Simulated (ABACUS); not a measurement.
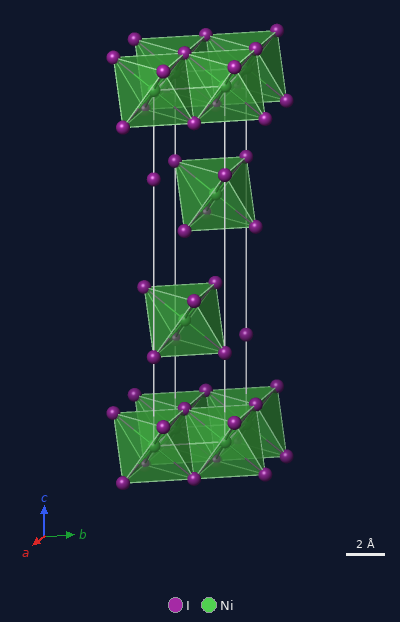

*The input geometry (polyhedral view of the cell 3 times as large as that of the calculation, set on its symmetry axes, seen slightly off an axis; polyhedra are completed across the faces of the cell). An atom can appear more than once, as a periodic image.*

Band-structure run, with input and output: NiI2 (part 1 of 2)

The run: band-structure run of NiI2 (R-3m, 3 atoms in the cell). Method and program: Kohn-Sham DFT of a periodic cell, PBEsol, GBRV ultrasoft 1.5 PBE, spin-polarised (ABACUS 3.10.1).

The structure derives from an entry of the Crystallography Open Database. It belongs to a series of runs on one base structure; here: bands on the converged density.

## Input
```
INPUT_PARAMETERS
suffix              NiI2
calculation         nscf
basis_type          pw
pseudo_dir          ./
symmetry            -1
dft_functional      pbesol
ecutwfc             40.0
pseudo_rcut         10
nspin               2
nbands              27
ks_solver           dav
smearing_method     fd
smearing_sigma      0.00367493
scf_thr             1e-08
scf_nmax            100
mixing_type         broyden
mixing_beta         0.4
ecutrho             320.0
init_chg            file
pw_diag_thr         1e-07
out_band            1
kpar                4
```

## File STRU
```
ATOMIC_SPECIES
I 126.9045 i_pbe_v1.uspp.F.UPF
Ni 58.6934 ni_pbe_v1.4.uspp.F.UPF

LATTICE_CONSTANT
13.0762880278

LATTICE_VECTORS
0.2812271365 0.1623665630 0.9458056867
-0.2812271365 0.1623665630 0.9458056867
0.0000000000 -0.3247331260 0.9458056867

ATOMIC_POSITIONS
Cartesian

I
0.0
2
0.0000000000 0.0000000000 2.1280627950 1 1 1 mag 0
0.0000000000 0.0000000000 0.7093542650 1 1 1 mag 0

Ni
0.0
1
0.0000000000 0.0000000000 0.0000000000 1 1 1 mag 1
```

## File KPT
```
K_POINTS
13
Line
0.00000000 0.00000000 0.00000000 10 // G
0.50000000 0.00000000 0.00000000 10 // L
0.50000000 0.18631375 -0.18631375 1 // B1
0.81368625 0.50000000 0.18631375 10 // B
0.50000000 0.50000000 0.50000000 10 // Z
0.00000000 0.00000000 0.00000000 10 // G
0.34315688 0.00000000 -0.34315688 1 // X
0.65684312 0.34315688 0.00000000 10 // Q
0.50000000 0.50000000 0.00000000 10 // F
0.65684312 0.65684312 0.18631375 10 // P1
0.50000000 0.50000000 0.50000000 1 // Z
0.50000000 0.00000000 0.00000000 10 // L
0.81368625 0.34315688 0.34315688 1 // P
```

Launched with:
```bash
OMP_NUM_THREADS=1 mpirun -np 4 abacus > log
```

## Output
```
ABACUS v3.10.1

               Atomic-orbital Based Ab-initio Computation at UStc

 ------------------------------------------------------------------------------------

 READING GENERAL INFORMATION
                           global_out_dir = OUT.NiI2/
                           global_in_card = INPUT
                               pseudo_dir = ./
                              orbital_dir =
                                    DSIZE = 4
                                    GSIZE = 1

 READING UNITCELL INFORMATION
                                    ntype = 2
                  lattice constant (Bohr) = 13.0763
              lattice constant (Angstrom) = 6.91967

 READING ATOM TYPE 1
                               atom label = I
                      L=0, number of zeta = 1
                      L=1, number of zeta = 1
                      L=2, number of zeta = 1
             number of atom for this type = 2
               magnetization of element 1 = 0

 READING ATOM TYPE 2
                               atom label = Ni
                      L=0, number of zeta = 1
                      L=1, number of zeta = 1
                      L=2, number of zeta = 1
             number of atom for this type = 1
               magnetization of element 2 = 1

                        TOTAL ATOM NUMBER = 3
CARTESIAN COORDINATES ( UNIT =      13.076288027800 Bohr ).
    atom                   x                   y                   z     mag                  vx                  vy                  vz
tauc_I1            0.0000000000        0.0000000000        2.1280627950  0.0000        0.0000000000        0.0000000000        0.0000000000
tauc_I2            0.0000000000        0.0000000000        0.7093542650  0.0000        0.0000000000        0.0000000000        0.0000000000
tauc_Ni1            0.0000000000        0.0000000000        0.0000000000  1.0000        0.0000000000        0.0000000000        0.0000000000

                          Volume (Bohr^3) = 579.376
                             Volume (A^3) = 85.8545

 Lattice vectors: (Cartesian coordinate: in unit of a_0)
            +0.281227           +0.162367           +0.945806
            -0.281227           +0.162367           +0.945806
                   +0           -0.324733           +0.945806
 Reciprocal vectors: (Cartesian coordinate: in unit of 2 pi/a_0)
             +1.77792            +1.02648           +0.352433
             -1.77792            +1.02648           +0.352433
                   +0            -2.05297           +0.352433
 The esolver type has been set to : ksdft_pw

                PAO radial cut off (Bohr) = 10

 Read in pseudopotential file is i_pbe_v1.uspp.F.UPF
                     pseudopotential type = US
          exchange-correlation functional = PBE
                 nonlocal core correction = 1
                        valence electrons = 7
                                     lmax = 2
                           number of zeta = 2
                     number of projectors = 6
                           L of projector = 0
                           L of projector = 0
                           L of projector = 1
                           L of projector = 1
                           L of projector = 2
                           L of projector = 2
 XC functional updated to : pbesol
          exchange-correlation functional = PBESOL
                PAO radial cut off (Bohr) = 10

 Read in pseudopotential file is ni_pbe_v1.4.uspp.F.UPF
                     pseudopotential type = US
          exchange-correlation functional = PBE
                 nonlocal core correction = 1
                        valence electrons = 18
                                     lmax = 2
                           number of zeta = 5
                     number of projectors = 6
                           L of projector = 0
                           L of projector = 0
                           L of projector = 1
                           L of projector = 1
                           L of projector = 2
                           L of projector = 2
 XC functional updated to : pbesol
          exchange-correlation functional = PBESOL
     initial pseudo atomic orbital number = 21
 The readin total magnetization is 1

 SETUP THE ELECTRONS NUMBER
             electron number of element I = 7
       total electron number of element I = 14
            electron number of element Ni = 18
      total electron number of element Ni = 18
            AUTOSET number of electrons:  = 32
                           occupied bands = 16
                                   NBANDS = 27
                                   NLOCAL = 27

%%%%%%%%%%%%%%%%%%%%%%%%%%%%%%%%%%%%%%%%%%%%%%%%%%%%%%%%%%%%%%%%%%%%%%%%%%%%%%%%%%%%%%%%%%%%%%%%%%%%%%%%%%
 Warning: the number of valence electrons in pseudopotential > 10 for Ni: [Ar] 3d8 4s2
 Pseudopotentials with additional electrons can yield (more) accurate outcomes, but may be less efficient.
 If you're confident that your chosen pseudopotential is appropriate, you can safely ignore this warning.
%%%%%%%%%%%%%%%%%%%%%%%%%%%%%%%%%%%%%%%%%%%%%%%%%%%%%%%%%%%%%%%%%%%%%%%%%%%%%%%%%%%%%%%%%%%%%%%%%%%%%%%%%%

 SETUP THE PLANE WAVE BASIS
 energy cutoff for charge/potential (unit:Ry) = 160
            fft grid for charge/potential = [ 54, 54, 54 ]
                        fft grid division = [ 1, 1, 1 ]
        big fft grid for charge/potential = [ 75, 75, 75 ]
                                     nbxx = 421875
                                     nrxx = 157464

 SETUP PLANE WAVES FOR CHARGE/POTENTIAL
                    number of plane waves = 19843
                         number of sticks = 1177

 PARALLEL PW FOR CHARGE/POTENTIAL
     PROC   COLUMNS(POT)             PW
        1           1177          19843
 --------------- sum -------------------
        1           1177          19843
                            number of |g| = 4223
                                  max |g| = 692.784
                                  min |g| = 0

 energy cutoff for dense charge/potential (unit:Ry) = 320
      fft grid for dense charge/potential = [ 75, 75, 75 ]
                                     nrxx = 421875

 SETUP PLANE WAVES FOR dense CHARGE/POTENTIAL
                    number of plane waves = 55961
                         number of sticks = 2351

 PARALLEL PW FOR dense CHARGE/POTENTIAL
     PROC   COLUMNS(POT)             PW
        1           2351          55961
 --------------- sum -------------------
        1           2351          55961
                            number of |g| = 11978
                                  max |g| = 1385.72
                                  min |g| = 0

----------- Double Check Mixing Parameters Begin ------------
mixing_type: broyden
mixing_beta: 0.4
mixing_gg0: 1
mixing_gg0_min: 0.1
mixing_beta_mag: 1.6
mixing_gg0_mag: 0
mixing_ndim: 8
----------- Double Check Mixing Parameters End ------------

 SETUP K-POINTS
                                    nspin = 2
                                   nkstot = 94
K-POINTS DIRECT COORDINATES
 KPOINTS    DIRECT_X    DIRECT_Y    DIRECT_Z  WEIGHT
       1  0.00000000  0.00000000  0.00000000  1.0000
       2  0.05000000  0.00000000  0.00000000  1.0000
       3  0.10000000  0.00000000  0.00000000  1.0000
       4  0.15000000  0.00000000  0.00000000  1.0000
       5  0.20000000  0.00000000  0.00000000  1.0000
       6  0.25000000  0.00000000  0.00000000  1.0000
       7  0.30000000  0.00000000  0.00000000  1.0000
       8  0.35000000  0.00000000  0.00000000  1.0000
       9  0.40000000  0.00000000  0.00000000  1.0000
      10  0.45000000  0.00000000  0.00000000  1.0000
      11  0.50000000  0.00000000  0.00000000  1.0000
      12  0.50000000  0.01863137 -0.01863137  1.0000
      13  0.50000000  0.03726275 -0.03726275  1.0000
      14  0.50000000  0.05589412 -0.05589412  1.0000
      15  0.50000000  0.07452550 -0.07452550  1.0000
      16  0.50000000  0.09315688 -0.09315688  1.0000
      17  0.50000000  0.11178825 -0.11178825  1.0000
      18  0.50000000  0.13041962 -0.13041962  1.0000
      19  0.50000000  0.14905100 -0.14905100  1.0000
      20  0.50000000  0.16768237 -0.16768237  1.0000
      21  0.50000000  0.18631375 -0.18631375  1.0000
      22  0.81368625  0.50000000  0.18631375  1.0000
      23  0.78231763  0.50000000  0.21768237  1.0000
      24  0.75094900  0.50000000  0.24905100  1.0000
      25  0.71958038  0.50000000  0.28041963  1.0000
      26  0.68821175  0.50000000  0.31178825  1.0000
      27  0.65684312  0.50000000  0.34315687  1.0000
      28  0.62547450  0.50000000  0.37452550  1.0000
      29  0.59410588  0.50000000  0.40589412  1.0000
      30  0.56273725  0.50000000  0.43726275  1.0000
[... 64 further k points ...]

           k-point number in this process = 24
       minimum distributed K point number = 23
                             nks(nspin=2) = 48
                          nkstot(nspin=2) = 188

[... K-POINTS CARTESIAN COORDINATES: 48 rows ...]

[... K-POINTS DIRECT COORDINATES: 48 rows ...]

 SETUP PLANE WAVES FOR WAVE FUNCTIONS
     energy cutoff for wavefunc (unit:Ry) = 40
              fft grid for wave functions = [ 54, 54, 54 ]
                    number of plane waves = 3255
                         number of sticks = 359

 PARALLEL PW FOR WAVE FUNCTIONS
     PROC   COLUMNS(POT)             PW
        1            359           3255
 --------------- sum -------------------
        1            359           3255

 SETUP NONLOCAL PSEUDOPOTENTIALS IN PLANE WAVE BASIS
 I non-local projectors:
 projector 1 L=0
 projector 2 L=0
 projector 3 L=1
 projector 4 L=1
 projector 5 L=2
 projector 6 L=2
 Ni non-local projectors:
 projector 1 L=0
 projector 2 L=0
 projector 3 L=1
 projector 4 L=1
 projector 5 L=2
 projector 6 L=2
      TOTAL NUMBER OF NONLOCAL PROJECTORS = 54

 Init Non-Local PseudoPotential table :
 Init Non-Local-Pseudopotential done.

                                     npwx = 2485

 Make real space PAO into reciprocal space.
       max mesh points in Pseudopotential = 771
     dq(describe PAO in reciprocal space) = 0.01
                                    max q = 763

 number of pseudo atomic orbitals for I is 2
WARNING: norm of atomic wavefunction # 2 of atomic type I is 0.999989, renormalized
```
